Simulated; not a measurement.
Ga2O3: single-point calculation

- system: Ga2O3 (Cmcm, 10 atoms in the cell)
- method: DFT r2SCAN, scalar-relativistic, plane waves, PAW, no spin polarisation

The structure derives from a Materials Project entry. Figures and captions count atoms from 1; the log counts them from 0 in places.

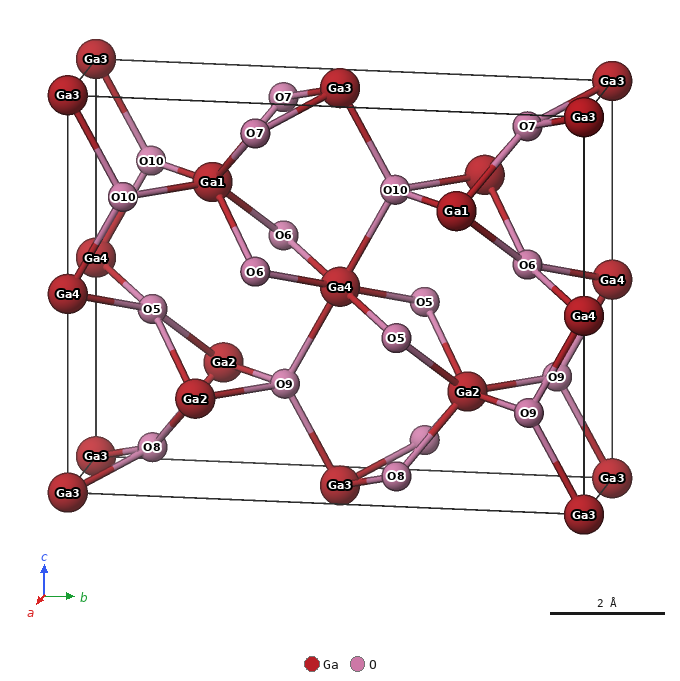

Fig. 1: The structure as given in the input (ball-and-stick view of the cell 2 times as large as that of the calculation, set on its symmetry axes, seen slightly off an axis; atoms are numbered from 1 in the order of the input). An atom can appear more than once, as a periodic image. Near neighbours in the periodic cell (some may lie outside the picture): Ga has 6 O at 1.94 to 2.13 Å; O has 4 Ga at 1.94 to 2.13 Å.

**Input**
```yaml
crystal:
  lattice:
    - [1.3867400386, -4.6200514962, 0.0]
    - [1.3867400386, 4.6200514962, 0.0]
    - [0.0, 0.0, 7.1967515767]
  atoms:
    - { symbol: Ga, position: [0.2470095457, 0.7529904543, 0.75] }
    - { symbol: Ga, position: [0.7529904543, 0.2470095457, 0.25] }
    - { symbol: Ga, position: [0.0, 0.0, 0.0] }
    - { symbol: Ga, position: [0.0, 0.0, 0.5] }
    - { symbol: O, position: [0.3632528225, 0.6367471775, 0.4239322866] }
    - { symbol: O, position: [0.6367471775, 0.3632528225, 0.5760677134] }
    - { symbol: O, position: [0.6367471775, 0.3632528225, 0.9239322866] }
    - { symbol: O, position: [0.3632528225, 0.6367471775, 0.0760677134] }
    - { symbol: O, position: [0.1067657337, 0.8932342663, 0.25] }
    - { symbol: O, position: [0.8932342663, 0.1067657337, 0.75] }
basis:
  ecutwfc: 500
kpoints:
  mp_grid: { grid: [10, 10, 4] }
hamiltonian:
  xc: r2scan
scf:
  occupations: { method: gaussian, width: 0.05 }
output:
  forces: true
  stress: true
  eigenvalues: true
```

Machine: 2 threads of Arm Neoverse V1, 24 GiB of memory available, shared host.

Run as:
```bash
dft run input.yaml --threads 2 --pin off --max-ram 5120MiB --backend cpu --events-out ev --progress --plain --runs-dir out
```

**What the program printed**
```
Engine: dft, aarch64-unknown-linux-gnu
Pseudopotentials: kind: paw
Pseudopotential: Ga, paw, valence charge 13, recommended cutoff 500 eV (meta_gga), Ga.paw
Pseudopotential: O, paw, valence charge 6, recommended cutoff 500 eV (meta_gga), O.paw
Functional definition: r2SCAN
  parameter k0 = 0.174
  parameter k1 = 0.065
  parameter a1 = 4.9479
  exchange = r2scan_x(k0 = k0, k1 = k1, a1 = a1)
  correlation = r2scan_c
Crystal: 10 atoms, lattice volume = 92.216 Å³
Basis set: ecut = 500 eV, 2335 PW (Γ), exchange–correlation on 144×144×216 points (64 copies of the dense FFT grid, shifted against one another)
Bands: 54, of which v1, the nominal top of the filled ones, is band 44 counted from 1 (43 counted from 0)
Symmetry: 8 space group operations
Space group: Cmcm (ITA 63), of the structure as read, at distance tolerance 4.5e-5 Å
k-points: 93 of 400
Non-local potential: Ga, projectors of the file, l = 0: 2, l = 1: 2, l = 2: 3, l = 3: 1
Non-local potential: O, projectors of the file, l = 0: 2, l = 1: 2, l = 2: 1
PAW form: soft (Blöchl's): semilocal exchange-correlation on the pseudo side does not see the compensation charge
PAW frozen core: Ga, regenerated for the run's functional (the file was generated under x = pbe(κ = 0.804, μ = 0.2195149727645171), c = pbe(β = 0.06672455060314922))
PAW frozen core: O, regenerated for the run's functional (the file was generated under x = pbe(κ = 0.804, μ = 0.2195149727645171), c = pbe(β = 0.06672455060314922))
PAW one-centre angular grid: Ga, 590 points (default); XC on 160 Gauss nodes
PAW one-centre angular grid: O, 302 points (default); XC on 160 Gauss nodes
Initial density: superposition of atomic densities (neutral atoms: chi_scale 0, normalization atom), corrected by the library's trained network
Initial wavefunctions: pseudopotential atomic-orbital guess
Functional: x = r2scan, c = r2scan; τ floored in thin density (d = 2e-4 eV/Å³)
SCF iter   1: F=—  HF=-18574.819516 eV  |F-HF|=—  |Δ(HF+E_count)|=         —  Δρ=1.61e-2  dr2=1.19e-1  dr2_τ=3.98e-1  ethr=1.77e-3  ⟨swp⟩=6.2  Hψ=18554  notcnv=0  defer=23
preconditioner: auto → Resta (q_TF=auto, 2.707 Å⁻¹)  ε∞=4.6  [insulator: Δε(μ)=2.320 eV  Ē_g=19.153 eV  σ=0.050 eV  W_gap=1.00  n_scr=28 (ndim 8)  ℏωp=36.3 eV  f_vac=0.000  D(μ)=0.00/eV (n_scr^D=0)  ε∞_Penn≈4.6]
SCF iter   2: F=—  HF=-18575.028140 eV  |F-HF|=—  |Δ(HF+E_count)|=   2.09e-1  Δρ=8.35e-3  dr2=3.72e-2  dr2_τ=1.31e-3  ethr=1.35e-4  ⟨swp⟩=2.0  Hψ=10395  notcnv=0  defer=485
SCF iter   3: F=—  HF=-18575.028378 eV  |F-HF|=—  |Δ(HF+E_count)|=   2.38e-4  Δρ=3.85e-3  dr2=4.66e-3  dr2_τ=6.49e-4  ethr=4.22e-5  ⟨swp⟩=2.8  Hψ=8681  notcnv=0  defer=392
automatic band count: iteration 3 solves 53 bands in place of 54: the levels show a gap, and the empty bands left out lie too high to hold charge; the band table lists the bands solved (type scf.n_extra_bands for more)
SCF iter   4: F=—  HF=-18575.026672 eV  |F-HF|=—  |Δ(HF+E_count)|=   1.71e-3  Δρ=7.31e-4  dr2=2.60e-4  dr2_τ=6.77e-5  ethr=5.29e-6  ⟨swp⟩=2.0  Hψ=7866  notcnv=0  defer=392
SCF iter   5: F=—  HF=-18575.026746 eV  |F-HF|=—  |Δ(HF+E_count)|=   7.43e-5  Δρ=1.77e-4  dr2=2.30e-5  dr2_τ=1.67e-6  ethr=2.96e-7  ⟨swp⟩=2.0  Hψ=8605  notcnv=0  defer=392
SCF iter   6: F=—  HF=-18575.026793 eV  |F-HF|=—  |Δ(HF+E_count)|=   4.74e-5  Δρ=6.92e-5  dr2=3.55e-6  dr2_τ=2.22e-7  ethr=2.62e-8  ⟨swp⟩=2.0  Hψ=8629  notcnv=0  defer=392
SCF iter   7: F=—  HF=-18575.026793 eV  |F-HF|=—  |Δ(HF+E_count)|=   6.15e-7  Δρ=1.64e-5  dr2=1.94e-7  dr2_τ=2.68e-8  ethr=4.04e-9  ⟨swp⟩=2.0  Hψ=8476  notcnv=0  defer=392
SCF iter   8: F=-18575.026793 eV  HF=-18575.026793 eV  |F-HF|=4.32e-8  |Δ(HF+E_count)|=   2.58e-8  Δρ=9.10e-6  dr2=5.59e-8  dr2_τ=7.81e-9  ethr=1.14e-10  ⟨swp⟩=10.8  Hψ=21586  notcnv=0
SCF 1 converged in 8 iterations: F = -18575.026793 eV  dr2 = 5.59e-8
  greatest PAW one-centre occupation: 0.997 electrons in one spin orbital (limit 2), on the Ga atom at site 3 (counted from 0), in its partial waves of l = 2
```

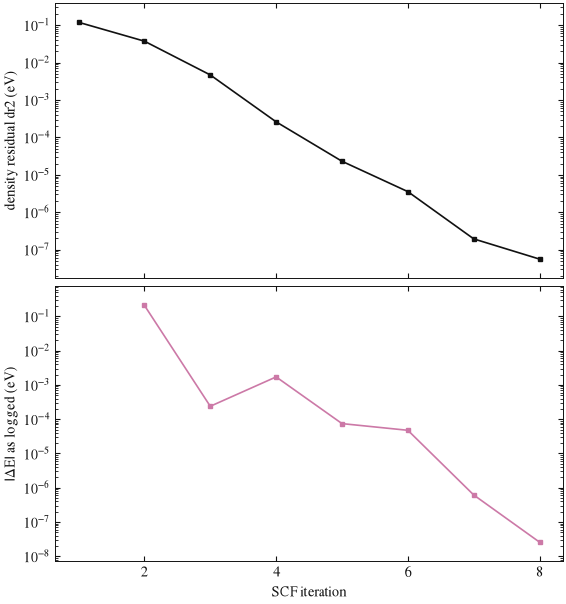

Fig. 2: Convergence of the self-consistent field: density residual dr2 and size of the energy change against the SCF iteration. The residual falls at every step.

```
SCF converged after 8 iterations
Free energy (F): -18575.026793 eV
Harris-Foulkes:  -18575.026793 eV  (|F-HF|=4.32e-8)
Internal energy: -18575.026793 eV  (E = F + TS)
E sigma→0 (E₀):  -18575.026793 eV
Fermi energy:    11.432380 eV
--- Per-component energies (eV) ---
  E_band       = 12.334982
  E_kinetic    = 1528.672595
  E_local      = -8060.955173  (includes V_loc(G=0)·N_el)
  E_nonlocal   = 2033.146023
  E_hartree    = 3663.567271
  E_xc         = -684.500610
  E_vxc        = -863.080020  (∫ρ·V_xc dr)
  E_paw        = -9023.042426  (= ΣΔE_a)
  E_vpaw       = -2003.438947  (= ΣTr[D̂ρ^β])
  E_aug_tail   = 0.005941  (compensation charges beyond the density's cutoff)
  E_vtau       = 50.850801  (kinetic-family band-sum trace: ∫τ·v_τ [+ j·A + Jᵃ·Aᵃ] dr)
  E_ewald      = -8029.116489
  E_core_change = -2.803925  (= ΣΔE_core)
  E_smearing   = -0.000000  (= −TS)
  E_closure    = -0.000000  (closes the sum)
  Σ components = -18575.026793   (vs F -18575.026793, Δ=0.00e0)
--- Forces (eV/Å), atoms counted from 1 ---
  atom   1  Ga     0.00000000     0.00092335     0.00000000
  atom   2  Ga    -0.00000000    -0.00092335     0.00000000
  atom   3  Ga    -0.00000000     0.00000000     0.00000000
  atom   4  Ga    -0.00000000     0.00000000     0.00000000
  atom   5  O     -0.00000000     0.00056288    -0.00068736
  atom   6  O      0.00000000    -0.00056288     0.00068736
  atom   7  O      0.00000000    -0.00056288    -0.00068736
  atom   8  O     -0.00000000     0.00056288     0.00068736
  atom   9  O      0.00000000     0.00067519     0.00000000
  atom  10  O     -0.00000000    -0.00067519     0.00000000
  max |Σ_I F_I| component: 1.30e-18 eV/Å
--- Stress (GPa, compression-positive) ---
       -0.003357      -0.000000      -0.000000
       -0.000000       0.000652      -0.000000
       -0.000000      -0.000000      -0.006401
  P = ⅓ Tr σ = -0.0030 GPa (-0.030 kbar)
--- Band table (eV; the first three rows and the last of 93) ---
  k-point 0: bands = ["-10.4289", "-9.1784", "-9.1106", "-8.3913", "-8.3396", "-7.8101", "-3.9558", "-3.8926", "-3.8296", "-3.7635", "-3.7563", "-3.7515", "-3.7167", "-3.6642", "-3.6189", "-3.5525", "-3.4281", "-3.4188", "-3.3151", "-3.2840", "-3.2100", "-3.1905", "-3.0754", "-3.0697", "-3.0558", "-2.6220", "2.5523", "4.0124", "4.2990", "4.9800", "6.1522", "6.2007", "6.7955", "8.2093", "8.2892", "8.4465", "8.6587", "8.6734", "8.8247", "9.3243", "9.3965", "9.4110", "9.6804", "10.2488", "12.5893", "15.4298", "17.3652", "18.6743", "19.3822", "19.9174", "21.1248", "21.3793", "21.6359"]
  k-point 1: bands = ["-10.3308", "-9.6287", "-8.7322", "-8.4228", "-8.2637", "-7.8724", "-3.9506", "-3.9112", "-3.7952", "-3.7622", "-3.7541", "-3.7454", "-3.7087", "-3.6721", "-3.6563", "-3.6171", "-3.3889", "-3.3773", "-3.3099", "-3.2880", "-3.1958", "-3.1641", "-3.0677", "-3.0579", "-3.0501", "-2.6992", "2.5904", "3.3112", "4.8788", "5.2473", "5.5879", "6.7875", "7.4718", "7.6753", "8.2591", "8.3385", "8.5960", "8.7168", "9.0135", "9.2494", "9.3837", "9.4211", "9.4257", "9.7673", "13.2345", "15.1954", "17.3673", "18.7443", "19.1320", "20.1541", "21.0435", "21.2866", "21.6910"]
  k-point 2: bands = ["-10.0499", "-10.0499", "-8.5178", "-8.5178", "-8.0534", "-8.0534", "-3.9353", "-3.9353", "-3.7586", "-3.7586", "-3.7308", "-3.7308", "-3.6955", "-3.6955", "-3.6904", "-3.6904", "-3.3589", "-3.3589", "-3.2984", "-3.2984", "-3.1660", "-3.1660", "-3.0629", "-3.0629", "-2.8896", "-2.8896", "2.8001", "2.8001", "5.0411", "5.0411", "6.4703", "6.4703", "7.8089", "7.8089", "8.3750", "8.3750", "8.5444", "8.5444", "8.8145", "8.8145", "9.3937", "9.3937", "9.4418", "9.4418", "14.3472", "14.3472", "17.8824", "17.8824", "19.8689", "19.8689", "21.0981", "21.0981", "21.8143"]
  k-point 92: bands = ["-9.4003", "-9.4003", "-9.1650", "-9.1650", "-8.2143", "-8.2143", "-3.9339", "-3.9339", "-3.7596", "-3.7596", "-3.7569", "-3.7569", "-3.6937", "-3.6937", "-3.6816", "-3.6816", "-3.3561", "-3.3561", "-3.2972", "-3.2972", "-3.1846", "-3.1846", "-3.0648", "-3.0648", "-2.8494", "-2.8494", "3.1525", "3.1525", "5.1025", "5.1025", "6.3425", "6.3425", "7.6608", "7.6608", "7.9748", "7.9748", "8.4718", "8.4718", "9.2671", "9.2671", "9.5153", "9.5153", "9.5910", "9.5910", "15.5443", "15.5443", "16.9504", "16.9504", "18.1685", "18.1685", "22.4834", "22.4834", "23.0552"]
```

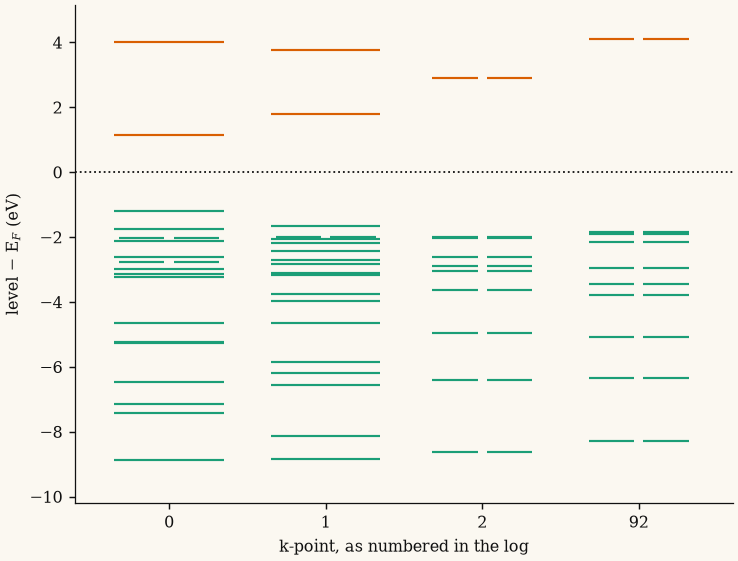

Fig. 3: Kohn–Sham levels near the Fermi level (dotted) at the few k-points that the log prints; levels within 0.02 eV of each other stand side by side. Among these points the highest filled and lowest empty levels are 2.34 eV apart; the gap on the full mesh, 2.32 eV, has an edge at a point that isn't printed.

**Summary**

| quantity | value |
| --- | --- |
| outcome | converged |
| space group (tolerance 0.01 Å) | Cmcm (63) |
| electrons treated | 88 |
| free energy | −18575.0268 eV |
| Fermi energy | 11.432 eV |
| gap on the k-point mesh | 2.32 eV |
| pressure | 0.00 GPa |
| largest force (length of the vector) | 0.001 eV/Å |
| wall time | 30 s (CPU time 59 s) |
| peak memory | 0.92 GiB |
